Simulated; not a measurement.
# Dopants and impurities in Al₂O₃

Foreign atoms in Al₂O₃ (R3̄c): Cd on an Al site (Cd_Al); Au on an Al site (Au_Al); Sb on an Al site (Sb_Al); Zn on an Al site (Zn_Al); Sr on an Al site (Sr_Al); Pt on an Al site (Pt_Al). All were run with PBEsol. Each line is the lowest formation energy of one defect, its slope the charge, its dots the transition levels. Chemical potentials are those of the pure elements.

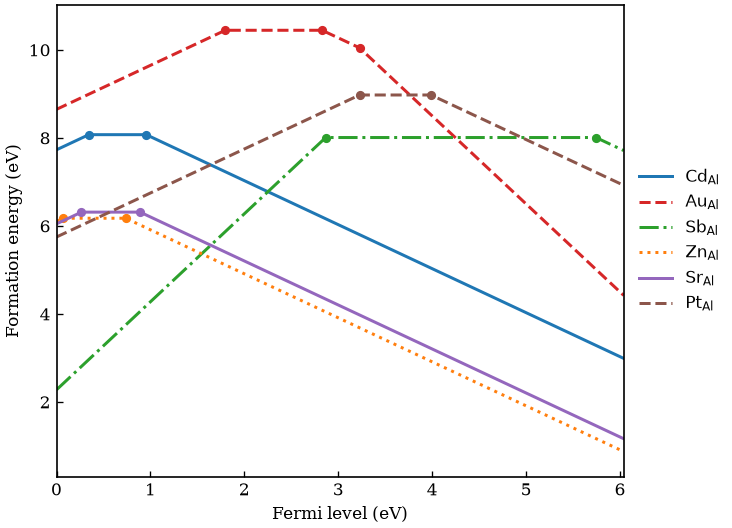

Cd_Al, Au_Al, Sb_Al, Sr_Al and Pt_Al can act either way, depending on the Fermi level.

| defect | charge states | transition levels above the valence edge (eV) |
| --- | --- | --- |
| Cd_Al | +1 to −1 | +1/0 at 0.34 and 0/−1 at 0.95 |
| Au_Al | +1 to −2 | +1/0 at 1.80, 0/−1 at 2.83 and −1/−2 at 3.23 |
| Sb_Al | +2 to −1 | +2/0 at 2.87 and 0/−1 at 5.74 |
| Zn_Al | +1 to −1 | +1/0 at 0.07 and 0/−1 at 0.74 |
| Sr_Al | +1 to −1 | +1/0 at 0.27 and 0/−1 at 0.89 |
| Pt_Al | +1 to −1 | +1/0 at 3.23 and 0/−1 at 3.99 |

Charged states carry finite-size corrections of up to 1.59 eV. Levels within about 0.2 eV of a band edge can't be told from shallow ones in a cell of 80 atoms. The gap of 6.04 eV is that of PBEsol, which is as a rule too small; with a hybrid functional levels can move by an eV or more too. Compounds of the foreign elements can set lower chemical potentials, which raises each defect's energy by an amount of its own and leaves its levels alone; so compare slopes and levels rather than heights.

Unless a measurement is named, the values are calculated.

Measured cost of this study's runs, whether or not they are used above, on shared hosts:

| run | level | formula | atoms | charge | k-mesh | cutoff | hardware | runs | wall time |
| --- | --- | --- | --- | --- | --- | --- | --- | --- | --- |
| relaxation of atoms | PBEsol | various | 80 | -2 to +1 | 1×1×1 | 420 eV | 4 threads of Arm Neoverse V1 | 8 | 47 s to 2.3 min each |
| relaxation of atoms | PBEsol, spin-polarised | various | 80 | -2 to +1 | 1×1×1 | 420 eV | 4 threads of Arm Neoverse V1 | 12 | 1.8 to 7.8 min each |
| relaxation of atoms and bands | PBEsol | Al2O3 | 10 | 0 | 2×2×2 | 420 eV | 4 threads of Arm Neoverse V1 | 4 | 2.6 to 5 s each |
| SCF, from a saved state | PBEsol | various | 80 | -2 to +1 | 2×2×2 | 420 eV | 4 threads of Arm Neoverse V1 | 13 | 36 to 79 s each |
| SCF, from a saved state | PBEsol, spin-polarised | Al31CdO48; SrAl31O48; Al31PtO48 | 80 | 0 | 2×2×2 | 420 eV | 4 threads of Arm Neoverse V1 | 10 | 84 s to 3.1 min each |
| SCF and fields at the nuclei, from a saved state | PBEsol, spin-polarised | various | 80 | -2 to +1 | 2×2×2 | 420 eV | 4 threads of Arm Neoverse V1 | 12 | 77 s to 3.2 min each |
| SCF and bands | PBEsol | Al2O3 | 10 | 0 | 4×4×4 | 420 eV | 4 threads of Arm Neoverse V1 | 4 | 2.8 to 2.9 s each |
| place-levels (post-processing) | PBEsol | various | 80 | 0 | – | – | 4 threads of Arm Neoverse V1 | 4 | 0.5 to 0.88 s each |
| relaxation of atoms | PBEsol, spin-polarised | Al31SbO48; Al31ZnO48 | 80 | -1 to +1 | 1×1×1 | 420 eV | 4 threads of Arm Neoverse V2 | 4 | 76 s to 2.3 min each |
| relaxation of atoms | PBEsol | Al31SbO48; Al31ZnO48 | 80 | -1 to +2 | 1×1×1 | 420 eV | 4 threads of Arm Neoverse V2 | 4 | 40 to 51 s each |
| relaxation of atoms and bands | PBEsol | Al2O3 | 10 | 0 | 2×2×2 | 420 eV | 4 threads of Arm Neoverse V2 | 2 | 2.3 to 2.7 s each |
| SCF and fields at the nuclei, from a saved state | PBEsol, spin-polarised | Al31SbO48; Al31ZnO48 | 80 | -1 to +1 | 2×2×2 | 420 eV | 4 threads of Arm Neoverse V2 | 4 | 83 s to 2.4 min each |
| SCF, from a saved state | PBEsol | Al31SbO48; Al31ZnO48 | 80 | -1 to +2 | 2×2×2 | 420 eV | 4 threads of Arm Neoverse V2 | 7 | 26 to 57 s each |
| SCF and bands | PBEsol | Al2O3 | 10 | 0 | 4×4×4 | 420 eV | 4 threads of Arm Neoverse V2 | 2 | 2.5 to 7.3 s each |
| place-levels (post-processing) | PBEsol | Al31SbO48; Al31ZnO48 | 80 | 0 | – | – | 4 threads of Arm Neoverse V2 | 2 | 0.37 to 0.54 s each |
| SCF, from a saved state | PBEsol, spin-polarised | Al31ZnO48 | 80 | 0 | 2×2×2 | 420 eV | 4 threads of Arm Neoverse V2 | 3 | 80 s to 2.5 min each |

Each time is that of one step. Some steps read the files of earlier runs, which need not all be listed here.
